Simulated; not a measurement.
# CrCuSe2: structure and electronic properties

Aim: for CrCuSe2, find the equilibrium cell.

Computed with an electronic-structure code (DFT PBEsol, scalar-relativistic, plane waves, PAW, unless a step's input says otherwise).

### Step 1. The starting structure

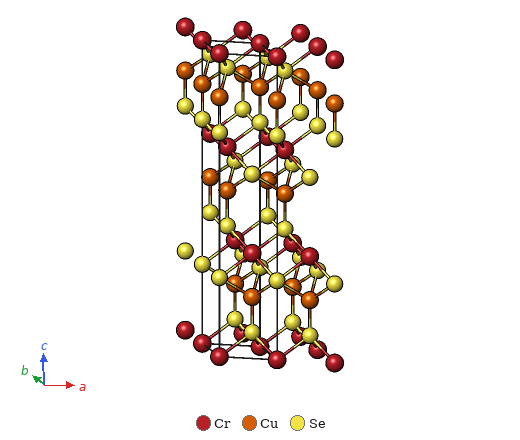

The starting structure, seen slightly off an axis (chromium red, copper orange, selenium yellow). 2×2×1 cells are drawn. Atoms on the faces are drawn again on the opposite ones. The cell drawn here is the conventional one.

Structure file:

```
Cr Cu Se
1.0
     1.83800    1.06117    6.45667
    -1.83800    1.06117    6.45667
     0.00000   -2.12234    6.45667
Cr Cu Se
1 1 2
Direct
  0.00000 0.00000 0.00000
  0.14400 0.14400 0.14400
  0.26100 0.26100 0.26100
  0.73900 0.73900 0.73900
```

Source of the structure: the Crystallography Open Database.

### Step 2. A first look at the start

input.yaml

```yaml
crystal:
  lattice:
    - [1.838, 1.0611697948, 6.4566666667]
    - [-1.838, 1.0611697948, 6.4566666667]
    - [0.0, -2.1223395895, 6.4566666667]
  atoms:
    - { symbol: Cr, position: [0.0, 0.0, 0.0], spin: 3.0 }
    - { symbol: Cu, position: [0.144, 0.144, 0.144], spin: 1.0 }
    - { symbol: Se, position: [0.261, 0.261, 0.261] }
    - { symbol: Se, position: [0.739, 0.739, 0.739] }
basis:
  ecutwfc: 420
kpoints:
  mp_grid: { grid: [6, 6, 6] }
hamiltonian:
  xc: pbesol
scf:
  occupations: { method: gaussian, width: 0.1 }
  lower_state_search: "off"
output:
  forces: true
  stress: true
  eigenvalues: true
  populations: true
magnetization:
  spin_polarized: true
```

The run is started by

```console
> dft run input.yaml --threads 1 --pin off --max-ram 2560MiB --backend cpu --events-out ev --progress --plain --runs-dir out
```

Standard output, cut to the lines that bear on the results:

```text
[...]
SCF converged after 18 iterations
Magnetization: 2.9973 μB (33.9986 up, 31.0014 down)
Absolute magnetization: 3.3849 μB (∫|ρ↑−ρ↓|, with the PAW one-centre terms)
Spin contamination: 0.1045 ħ² per cell (⟨S²⟩ above its minimum at these occupations)
Per-site moments (μB) at R_I (Å): [(2.8030839672712724, 1.0490319610330265), (-0.0035452961115880585, 0.9348446250048265), (-0.07292038888049622, 0.9348446250048265), (-0.03050901958922757, 1.046106693366998)]
Free energy (F): -20787.544399 eV
[...]
E sigma→0 (E₀):  -20787.543970 eV
Entropy (-TS):   -0.000858 eV (-0.214 meV/atom)
Fermi energy:    11.101097 eV
[...]
--- Forces (eV/Å), atoms counted from 1 ---
  atom   1  Cr    -0.00000000    -0.00000000    -0.72816912
  atom   2  Cu    -0.00000000    -0.00000000    -0.60538183
  atom   3  Se     0.00000000     0.00000000     0.82389831
  atom   4  Se     0.00000000     0.00000000     0.50971754
[...]
--- Stress (GPa, compression-positive) ---
       -2.327785       0.000000      -0.000000
       -0.000000      -2.327785      -0.000000
       -0.000000      -0.000000      -3.345364
  P = ⅓ Tr σ = -2.6670 GPa (-26.670 kbar)
--- Band table (eV; the first three rows and the last of 64) ---
[...]
--- Löwdin populations: 4 sites ---
  site symbol       q [e]    m [muB]
     0     Cr     13.3997     3.1328
     1     Cu     18.4374     0.0069
     2     Se     16.3898    -0.1416
     3     Se     16.5060    -0.0386
  spilling = 0.004109 (of n_electrons = 65.000000)
```

Wall time 45 s (1 thread of AMD EPYC 7R43 (Zen 3), shared host); peak memory 0.49 GiB.

Site by site:

| atom | moment in the atom's sphere (μB) | Löwdin electrons |
| --- | --- | --- |
| Cr1 | 2.80 | 13.40 |
| Cu2 | 0.00 | 18.44 |
| Se3 | -0.07 | 16.39 |
| Se4 | -0.03 | 16.51 |

The Löwdin counts miss 0.27 of the 65 electrons, which the atomic orbitals do not span, so they are no charges.

Read-out: pressure -2.7 GPa, largest force 0.82 eV/Å, gap on this mesh 0.15 eV. With stress or forces this large, a rough relaxation on a coarse mesh goes ahead of the careful one.

### Step 3. Coarse relaxation

input.yaml: that of step 2 with these lines changed.

```diff
@@ -6,4 +6,4 @@
   atoms:
-    - { symbol: Cr, position: [0.0, 0.0, 0.0], spin: 3.0 }
-    - { symbol: Cu, position: [0.144, 0.144, 0.144], spin: 1.0 }
+    - { symbol: Cr, position: [0.0, 0.0, 0.0], spin: 3.08 }
+    - { symbol: Cu, position: [0.144, 0.144, 0.144] }
     - { symbol: Se, position: [0.261, 0.261, 0.261] }
@@ -18,3 +18,2 @@
   occupations: { method: gaussian, width: 0.1 }
-  lower_state_search: "off"
 output:
@@ -26 +25,6 @@
   spin_polarized: true
+relax:
+  adjacent_minimum: "off"
+  f_tol: 0.05
+  max_steps: 80
+  cell: { stress_tol: 0.5 }
```

The run is started by

```console
> dft run input.yaml --threads 1 --pin off --max-ram 2560MiB --backend cpu --events-out ev --progress --plain --runs-dir out
```

Standard output:

```text
Warning: RAYON_NUM_THREADS=1 ignored (pool sized by the plan → 1); use --threads N
basis.fft_grid_basis auto: the FFT boxes are laid along the combinations [[1, 0, -1], [0, 1, -1], [0, 0, 1]] of the cell's own vectors, 3.676, 3.676 and 6.797 Å long. The dense box has 25×25×48 points. Along the cell's own vectors, as sized, it would have 48×48×48, 3.69 times as many. Of the 6 symmetry operations that the crystal satisfies within crystal.symmetry.tolerance (time reversal apart; of a slab, those that keep its plane) the dense box along the cell's own vectors carries 6, and the one as laid loses 4 of those. basis.fft_grid_basis: typed keeps the cell's own vectors: state it where this run's energies or levels are differenced outside the engine with another run's, or held beside a run that keeps those vectors.
Engine: dft, x86_64-unknown-linux-gnu
Pseudopotentials: kind: paw
Pseudopotential: Cr, paw, valence charge 14, recommended cutoff 420 eV (normal), Cr.paw
Pseudopotential: Cu, paw, valence charge 19, recommended cutoff 420 eV (normal), Cu.paw
Pseudopotential: Se, paw, valence charge 16, recommended cutoff 420 eV (normal), Se.paw
Functional definition: PBEsol
  exchange = pbesol_x
  correlation = pbesol_c
Crystal: 4 atoms, lattice volume = 75.560 Å³
Basis set: ecut = 420 eV, 1479 PW (Γ), FFT grids on a1−a3, a2−a3, a3, exchange–correlation on 50×50×96 points (8 copies of the dense FFT grid, shifted against one another)
Bands: 41, of which v1, the nominal top of the filled ones, is band 33 counted from 1 (32 counted from 0)
Symmetry: 6 space group operations
Space group: R3m (ITA 160), of the structure as read, at distance tolerance 4.2e-5 Å
Magnetic group: BNS 160.65 (UNI 1295), of the structure as read, at distance tolerance 4.2e-5 Å
k-points: 32 of 216 (time reversal used)
Non-local potential: Cr, projectors of the file, l = 0: 3, l = 1: 2, l = 2: 3, l = 3: 1
Non-local potential: Cu, projectors of the file, l = 0: 3, l = 1: 2, l = 2: 3, l = 3: 1
Non-local potential: Se, projectors of the file, l = 0: 2, l = 1: 2, l = 2: 3, l = 3: 1
PAW form: soft (Blöchl's): semilocal exchange-correlation on the pseudo side does not see the compensation charge
PAW frozen core: Cr, regenerated for the run's functional, and the local potential with it (the file was generated under x = pbe(κ = 0.804, μ = 0.2195149727645171), c = pbe(β = 0.06672455060314922))
PAW frozen core: Cu, regenerated for the run's functional, and the local potential with it (the file was generated under x = pbe(κ = 0.804, μ = 0.2195149727645171), c = pbe(β = 0.06672455060314922))
PAW frozen core: Se, regenerated for the run's functional, and the local potential with it (the file was generated under x = pbe(κ = 0.804, μ = 0.2195149727645171), c = pbe(β = 0.06672455060314922))
PAW one-centre angular grid: Cr, 590 points (default); XC on 64 Gauss nodes
PAW one-centre angular grid: Cu, 590 points (default); XC on 64 Gauss nodes
PAW one-centre angular grid: Se, 590 points (default); XC on 64 Gauss nodes
Initial density: superposition of atomic densities (chi_scale 0.1, normalization cell, long waves kept (reshape's long-wave potential 0.10 eV rms))
Starting moments: Σ|m| = 3.08 μB on 1 of 4 sites
Initial wavefunctions: pseudopotential atomic-orbital guess
Functional: x = pbesol(κ = 0.804, μ = 0.12345679012345678), c = pbesol(β = 0.046)
SCF iter   1: F=—  HF=-20788.653744 eV  |F-HF|=—  |Δ(HF+E_count)|=         —  Δρ=6.19e-2 (↑6.19e-2 ↓4.73e-2)  dr2=1.29e1  dr2_m=1.59e-1  M=2.766 μB ∫|m|=3.147 μB  β_m=0.30  ethr=3.10e-3  ⟨swp⟩=5.2  Hψ=8524  notcnv=0  defer=8
Mixer restart at iter 1: flushing history
preconditioner: auto → Kerker (q_TF=auto, 2.661 Å⁻¹)  [metal: Δε(μ)=0.025 eV  Ē_g=8.084 eV  σ=0.100 eV  W_gap=0.14  n_scr=28 (ndim 8)  ℏωp=23.0 eV  f_vac=0.043  D(μ)=2.20/eV (n_scr^D=16)]
spin=Collinear: Kerker preconditioning applied to the charge; magnetization (m = ρ↑ − ρ↓) channel mixes plain (no charge-response kernel on spin).
SCF iter   2: F=—  HF=-20788.179226 eV  |F-HF|=—  |Δ(HF+E_count)|=   4.75e-1  Δρ=2.86e-2 (↑2.86e-2 ↓2.30e-2)  dr2=2.10e0  dr2_m=9.58e-2  M=2.956 μB ∫|m|=3.188 μB  β_m=0.29  ethr=3.10e-3  ⟨swp⟩=2.0  Hψ=5470  notcnv=0  defer=195
SCF iter   3: F=—  HF=-20787.824508 eV  |F-HF|=—  |Δ(HF+E_count)|=   3.55e-1  Δρ=1.72e-2 (↑1.72e-2 ↓1.50e-2)  dr2=1.79e0  dr2_m=5.07e-2  M=2.929 μB ∫|m|=3.193 μB  β_m=0.38  ethr=3.10e-3  ⟨swp⟩=2.0  Hψ=3936  notcnv=0  defer=206
SCF iter   4: F=—  HF=-20787.533844 eV  |F-HF|=—  |Δ(HF+E_count)|=   2.91e-1  Δρ=7.53e-3 (↑5.87e-3 ↓7.53e-3)  dr2=3.36e-1  dr2_m=6.32e-3  M=2.985 μB ∫|m|=3.276 μB  β_m=0.49  ethr=2.75e-3  ⟨swp⟩=2.0  Hψ=2953  notcnv=0  defer=206
SCF iter   5: F=—  HF=-20787.544373 eV  |F-HF|=—  |Δ(HF+E_count)|=   1.05e-2  Δρ=6.10e-3 (↑4.45e-3 ↓6.10e-3)  dr2=8.38e-2  dr2_m=1.20e-3  M=2.997 μB ∫|m|=3.332 μB  β_m=0.75  ethr=5.17e-4  ⟨swp⟩=2.1  Hψ=3659  notcnv=0  defer=200
SCF iter   6: F=—  HF=-20787.544354 eV  |F-HF|=—  |Δ(HF+E_count)|=         —  Δρ=2.30e-3 (↑2.30e-3 ↓1.46e-3)  dr2=8.77e-3  dr2_m=1.45e-3  M=2.998 μB ∫|m|=3.371 μB  β_m=0.75  ethr=1.29e-4  ⟨swp⟩=2.0  Hψ=3685  notcnv=0  defer=200
Mixer restart at iter 6: flushing history
SCF iter   7: F=—  HF=-20787.546047 eV  |F-HF|=—  |Δ(HF+E_count)|=   1.69e-3  Δρ=2.47e-3 (↑2.47e-3 ↓2.12e-3)  dr2=1.48e-2  dr2_m=1.19e-4  M=2.997 μB ∫|m|=3.375 μB  β_m=0.70  ethr=1.35e-5  ⟨swp⟩=2.0  Hψ=4831  notcnv=0  defer=199
SCF iter   8: F=—  HF=-20787.545662 eV  |F-HF|=—  |Δ(HF+E_count)|=   3.85e-4  Δρ=1.42e-3 (↑1.42e-3 ↓1.41e-3)  dr2=5.63e-3  dr2_m=1.99e-5  M=2.997 μB ∫|m|=3.375 μB  β_m=0.59  ethr=1.35e-5  ⟨swp⟩=2.0  Hψ=4832  notcnv=0  defer=197
SCF iter   9: F=—  HF=-20787.544546 eV  |F-HF|=—  |Δ(HF+E_count)|=   1.12e-3  Δρ=3.83e-4 (↑3.83e-4 ↓3.34e-4)  dr2=1.75e-3  dr2_m=1.17e-5  M=2.997 μB ∫|m|=3.378 μB  β_m=0.67  ethr=8.66e-6  ⟨swp⟩=2.0  Hψ=3224  notcnv=0  defer=197
SCF iter  10: F=—  HF=-20787.544409 eV  |F-HF|=—  |Δ(HF+E_count)|=   1.37e-4  Δρ=3.27e-4 (↑3.27e-4 ↓2.57e-4)  dr2=4.71e-4  dr2_m=2.07e-6  M=2.997 μB ∫|m|=3.377 μB  β_m=0.78  ethr=2.70e-6  ⟨swp⟩=1.5  Hψ=3152  notcnv=0  defer=197
SCF iter  11: F=—  HF=-20787.544417 eV  |F-HF|=—  |Δ(HF+E_count)|=   7.03e-6  Δρ=2.68e-4 (↑2.68e-4 ↓2.52e-4)  dr2=1.86e-4  dr2_m=4.30e-6  M=2.997 μB ∫|m|=3.378 μB  β_m=0.79  ethr=7.25e-7  ⟨swp⟩=2.0  Hψ=3676  notcnv=0  defer=197
SCF iter  12: F=—  HF=-20787.544393 eV  |F-HF|=—  |Δ(HF+E_count)|=   2.33e-5  Δρ=1.09e-4 (↑1.09e-4 ↓3.48e-5)  dr2=1.72e-5  dr2_m=1.22e-6  M=2.997 μB ∫|m|=3.378 μB  β_m=0.67  ethr=2.85e-7  ⟨swp⟩=2.0  Hψ=3359  notcnv=0  defer=197
SCF iter  13: F=—  HF=-20787.544398 eV  |F-HF|=—  |Δ(HF+E_count)|=   5.28e-6  Δρ=2.43e-5 (↑2.19e-5 ↓2.43e-5)  dr2=1.44e-6  dr2_m=3.79e-8  M=2.997 μB ∫|m|=3.378 μB  β_m=0.84  ethr=2.65e-8  ⟨swp⟩=2.0  Hψ=3773  notcnv=0  defer=197
SCF iter  14: F=—  HF=-20787.544399 eV  |F-HF|=—  |Δ(HF+E_count)|=   8.63e-7  Δρ=8.54e-6 (↑8.54e-6 ↓6.28e-6)  dr2=2.55e-7  dr2_m=1.93e-9  M=2.997 μB ∫|m|=3.378 μB  β_m=0.92  ethr=2.21e-9  ⟨swp⟩=2.0  Hψ=3411  notcnv=0  defer=197
SCF iter  15: F=—  HF=-20787.544399 eV  |F-HF|=—  |Δ(HF+E_count)|=   5.64e-8  Δρ=5.57e-6 (↑5.57e-6 ↓4.57e-6)  dr2=1.08e-7  dr2_m=6.18e-10  M=2.997 μB ∫|m|=3.378 μB  β_m=0.96  ethr=3.92e-10  ⟨swp⟩=1.9  Hψ=3118  notcnv=0  defer=197
SCF iter  16: F=-20787.544399 eV  HF=-20787.544399 eV  |F-HF|=8.86e-8  |Δ(HF+E_count)|=  7.53e-10  Δρ=5.87e-6 (↑5.87e-6 ↓3.40e-6)  dr2=9.26e-8  dr2_m=1.20e-9  M=2.997 μB ∫|m|=3.378 μB  ethr=1.54e-10  ⟨swp⟩=8.4  Hψ=11056  notcnv=0
SCF 1 converged in 16 iterations: F = -20787.544399 eV  dr2 = 9.26e-8
relax step   1: F+E_penalty+E_count = -20787.54439930 eV  Δ(F+E_penalty+E_count) = +0.000e0 eV  max|allowed force component| = 8.240e-1 eV/Å  Δτ_max = 0.0000 Å  P = -2.667 GPa  Ω = 75.560 Å³  (16 SCF iters, dr2 threshold 1.00e-7 eV, accepted)
[... 19 lines left out ...]
relax step   2: F+E_penalty+E_count = -20787.61684690 eV  Δ(F+E_penalty+E_count) = -7.245e-2 eV  max|allowed force component| = 4.724e-1 eV/Å  Δτ_max = 0.0470 Å  P = -0.057 GPa  Ω = 73.689 Å³  energy of the carried Pulay correction = +5.327e-4 eV  (10 SCF iters, dr2 threshold 4.00e-7 eV, accepted)
[... 17 lines left out ...]
relax step   3: F+E_penalty+E_count = -20787.63865182 eV  Δ(F+E_penalty+E_count) = -2.180e-2 eV  max|allowed force component| = 8.614e-2 eV/Å  Δτ_max = 0.0701 Å  P = +1.016 GPa  Ω = 72.494 Å³  energy of the carried Pulay correction = +8.800e-4 eV  (9 SCF iters, dr2 threshold 4.00e-7 eV, accepted)
[... 15 lines left out ...]
relax step   4: F+E_penalty+E_count = -20787.64425731 eV  Δ(F+E_penalty+E_count) = -5.605e-3 eV  max|allowed force component| = 2.543e-2 eV/Å  Δτ_max = 0.0088 Å  P = -0.097 GPa  Ω = 73.538 Å³  energy of the carried Pulay correction = +5.763e-4 eV  (10 SCF iters, dr2 threshold 4.00e-7 eV, accepted)
[... 13 lines left out ...]
relax step   5: F+E_penalty+E_count = -20787.64367833 eV  Δ(F+E_penalty+E_count) = +5.790e-4 eV  max|allowed force component| = 2.560e-2 eV/Å  Δτ_max = 0.0000 Å  P = -0.096 GPa  Ω = 73.538 Å³  stress off target by 2.86e-1 GPa  SCF on the basis re-selected at this cell (its energy is not comparable with the rows above)  (7 SCF iters)
basis re-selected at this cell: Δ(F+E_penalty+E_count) = +5.790e-4 eV, ΔP = +0.001 GPa vs the last step (what re-selecting the basis moved, of the pressure what is left beyond the Pulay correction that the steps carried, after the strain that the cell walked since its last selection, with what the two solves' SCF thresholds leave and, on support functions, any second-order correction that the steps lacked; it is no measure of the basis error at this ecutwfc). The dense FFT grid was sized anew with the basis: this SCF ran on 25×25×45 points, the steps before it on 25×25×48, so part of this shift can come from that change (see relax.cell in the input reference). This SCF's stress stands 2.86e-1 GPa from its target on what of the cell is left free (relax.cell.stress_tol is 5.00e-1 GPa) and its largest allowed force component is 2.56e-2 eV/Å (relax.f_tol is 5.00e-2 eV/Å): within both
SCF converged after 7 iterations
Magnetization: 3.0045 μB (34.0023 up, 30.9977 down)
Absolute magnetization: 3.3578 μB (∫|ρ↑−ρ↓|, with the PAW one-centre terms)
Spin contamination: 0.1017 ħ² per cell (⟨S²⟩ above its minimum at these occupations)
Per-site moments (μB) at R_I (Å): [(2.7567163455906716, 1.0229681067622465), (0.006793175292029635, 0.9527200225937226), (-0.07485962050511098, 0.9527200225937226), (-0.02624433858840797, 1.0062971892835324)]
Free energy (F): -20787.643678 eV
Harris-Foulkes:  -20787.643678 eV  (|F-HF|=6.40e-10)
Internal energy: -20787.641861 eV  (E = F + TS)
E sigma→0 (E₀):  -20787.642770 eV
Entropy (-TS):   -0.001817 eV (-0.454 meV/atom)
Fermi energy:    11.579275 eV
--- Per-component energies (eV) ---
  E_band       = -1386.820712
  E_kinetic    = 881.692657
  E_local      = -11389.665844  (includes V_loc(G=0)·N_el)
  E_nonlocal   = -700.810302
  E_hartree    = 5289.526297
  E_xc         = -433.018501
  E_vxc        = -487.527995  (∫ρ·V_xc dr)
  E_paw        = -6539.442139  (= ΣΔE_a)
  E_vpaw       = -269.562029  (= ΣTr[D̂ρ^β])
  E_aug_tail   = -0.000475  (compensation charges beyond the density's cutoff)
  E_ewald      = -7898.306657
  E_core_change = 2.383103  (= ΣΔE_core)
  E_smearing   = -0.001817  (= −TS)
  E_closure    = -0.000000  (closes the sum)
  Σ components = -20787.643678   (vs F -20787.643678, Δ=0.00e0)
--- Forces (eV/Å), atoms counted from 1 ---
  atom   1  Cr    -0.00000000     0.00000000     0.01128035
  atom   2  Cu     0.00000000    -0.00000000    -0.00479550
  atom   3  Se     0.00000000    -0.00000000    -0.02559880
  atom   4  Se     0.00000000     0.00000000     0.01911047
  max |Σ_I F_I| component: 3.49e-6 eV/Å
--- Stress (GPa, compression-positive) ---
       -0.001479       0.000000       0.000000
        0.000000      -0.001479      -0.000000
        0.000000      -0.000000      -0.285630
  P = ⅓ Tr σ = -0.0962 GPa (-0.962 kbar)
--- Band table (eV; the first three rows and the last of 64) ---
  k-point 0 ↑: bands = ["-100.5531", "-61.2955", "-58.1862", "-58.0614", "-58.0614", "-36.7074", "-36.7074", "-36.6957", "-36.6957", "-36.6855", "-36.4002", "-36.3950", "-36.3950", "-36.3795", "-36.3795", "-32.7762", "-32.7733", "-32.7733", "-3.4347", "-1.9117", "4.7324", "7.3261", "7.3261", "7.6485", "8.3122", "8.3122", "8.8468", "8.8468", "9.7825", "9.7825", "10.0292", "11.1740", "11.5301", "11.5301", "13.1921", "13.1921", "13.6582", "15.7689", "18.0169", "18.0169", "18.9152"]
[... 3 lines left out ...]
--- Relaxed structure (4 steps of the walk, 4 accepted, 1 SCFs on fresh bases) ---
  F+E_penalty+E_count = -20787.64367833 eV   max|allowed force component| = 2.560e-2 eV/Å   (the final SCF, on the basis selected at the relaxed cell)
  cell:  # Å, volume = 73.5378 Å³
    - [1.8404934787561007, 1.0626094054177622, 6.266877019790178]
    - [-1.8404934787561007, 1.0626094054177622, 6.266877019790178]
    - [-6.8060218830343886e-18, -2.1252188107869943, 6.266877019798408]
  atoms:
    - { symbol: Cr, position: [-0.002330229745693918, -0.0023302297456939173, -0.0023302297456939142] }
    - { symbol: Cu, position: [0.14017473531042904, 0.14017473531042904, 0.14017473531042904] }
    - { symbol: Se, position: [0.2630229678991292, 0.2630229678991292, 0.26302296789912927] }
    - { symbol: Se, position: [0.7431325265361358, 0.7431325265361358, 0.7431325265361357] }
--- Löwdin populations: 4 sites ---
  site symbol       q [e]    m [muB]
     0     Cr     13.4125     3.1205
     1     Cu     18.4150     0.0155
     2     Se     16.3651    -0.1415
     3     Se     16.5241    -0.0283
  spilling = 0.004359 (of n_electrons = 65.000000)
```

Run time: 3 min. Hardware: 1 thread of AMD EPYC 7R43 (Zen 3), shared host; peak memory 0.52 GiB.

The steps of the relaxation:

| step | energy from step 1 (eV/cell) | largest force component (eV/Å) | pressure (GPa) | volume (Å³) |
| --- | --- | --- | --- | --- |
| 1 | 0.0000 | 0.8240 | -2.67 | 75.56 |
| 2 | -0.0724 | 0.4724 | -0.06 | 73.69 |
| 3 | -0.0943 | 0.0861 | 1.02 | 72.49 |
| 4 | -0.0999 | 0.0254 | -0.10 | 73.54 |
| 5 | -0.0993 | 0.0256 | -0.10 | 73.54 |

Step 1 is the start. Step 5 repeats the geometry before it on a plane-wave basis chosen anew for that cell, so its energy need not be comparable with the rows above.

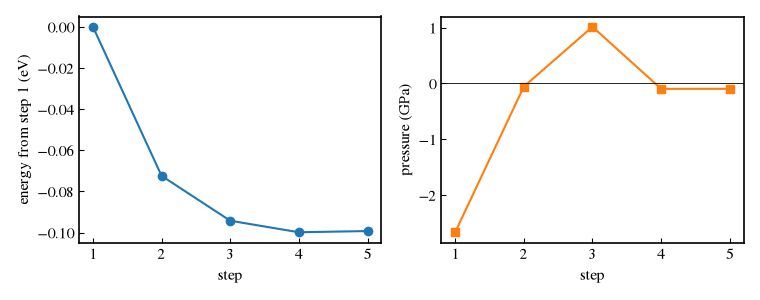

Energy and pressure along the relaxation.

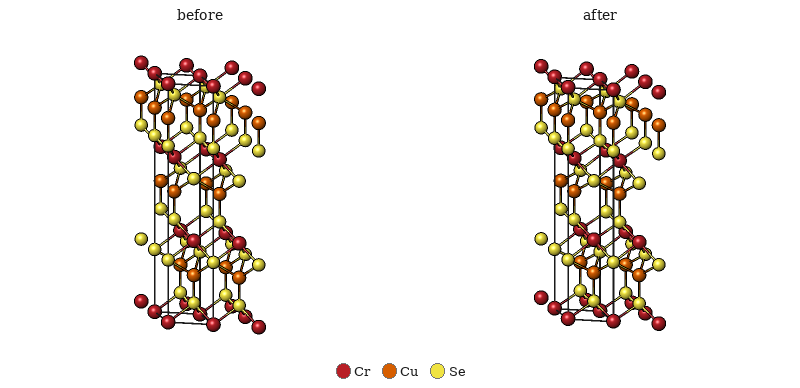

Before and after, at one scale.

Lengths and angles in the start's conventional setting:

|  | before | after | change |
| --- | --- | --- | --- |
| a (Å) | 3.676 | 3.681 | +0.1 % |
| b (Å) | 3.676 | 3.681 | +0.1 % |
| c (Å) | 19.370 | 18.801 | -2.9 % |
| volume (Å³/atom) | 18.89 | 18.38 | -2.7 % |
| shortest distance (Å) | 2.266 | 2.310 | +1.9 % |
| space group (0.01 Å) | R3m | R3m | same |

Forces and stress were held to the start's 6 operations: a distortion of lower symmetry was not tested.

Site by site:

```
atom  moment in the atom's sphere (μB)  Löwdin electrons
 Cr1                              2.76             13.41
 Cu2                              0.01             18.41
 Se3                             -0.07             16.37
 Se4                             -0.03             16.52
```

The Löwdin counts miss 0.28 of the 65 electrons, which the atomic orbitals do not span, so they are no charges.

(Continued in part 2 of 3.)
